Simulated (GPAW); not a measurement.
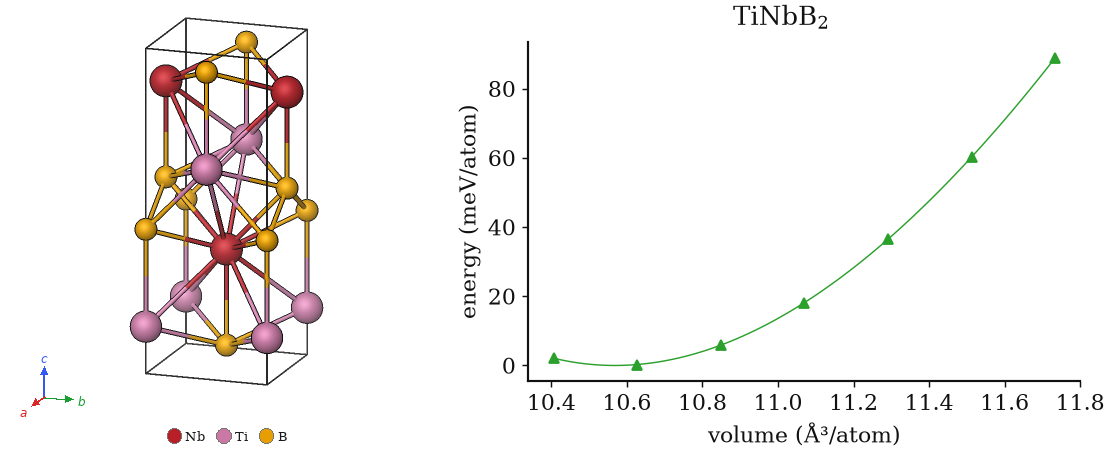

Plotted: energy against volume for TiNbB₂, space group Amm2 (No. 38). The conventional cell is drawn beside the plot.

Structure:
```yaml
crystal:
  lattice:
    - [3.10046, 0.00000, 0.00000]
    - [0.00000, 1.64839, 4.33210]
    - [0.00000, -1.64839, 4.33210]
  atoms:
    - { symbol: Nb, position: [0.50000, 0.85360, 0.85360] }
    - { symbol: Ti, position: [0.00000, 0.14451, 0.14451] }
    - { symbol: B, position: [0.00000, 0.44347, 0.44347] }
    - { symbol: B, position: [0.50000, 0.55841, 0.55841] }
```

Method: PAW DFT in plane waves, on a grid or in atomic orbitals, no spin polarisation; energies at scaled volumes of the given cell, shape and fractions fixed, counted from the fit's minimum, third-order Birch-Murnaghan fit (GPAW 26.7.0). Level: LDA.

k mesh 6×6×6; occupations Fermi–Dirac; smearing width 0.05 eV; potentials GPAW PAW data sets (gpaw data 1.2.1); wave cutoff 800 eV; program settings basis pw.

From this curve and the settings, what does the calculation give for the pressure at the same points?

The pressure falls from 3.89 GPa at volume 10.41 Å³/atom to −22.68 GPa at 11.73 Å³/atom, and changes sign near 10.56 Å³/atom.

```csv
volume (Å³/atom),pressure (GPa)
10.41,3.89
10.63,-1.76
10.85,-6.86
11.07,-11.45
11.29,-15.59
11.51,-19.32
11.73,-22.68
```

Limits of the calculation: shape and atomic fractions are frozen while scaling, which makes layered, chain and framework solids too stiff.

The LDA equation of state behind this (4 atoms in its input) took 11 min of wall time on one thread of Arm Neoverse V1. The host was shared with other jobs.
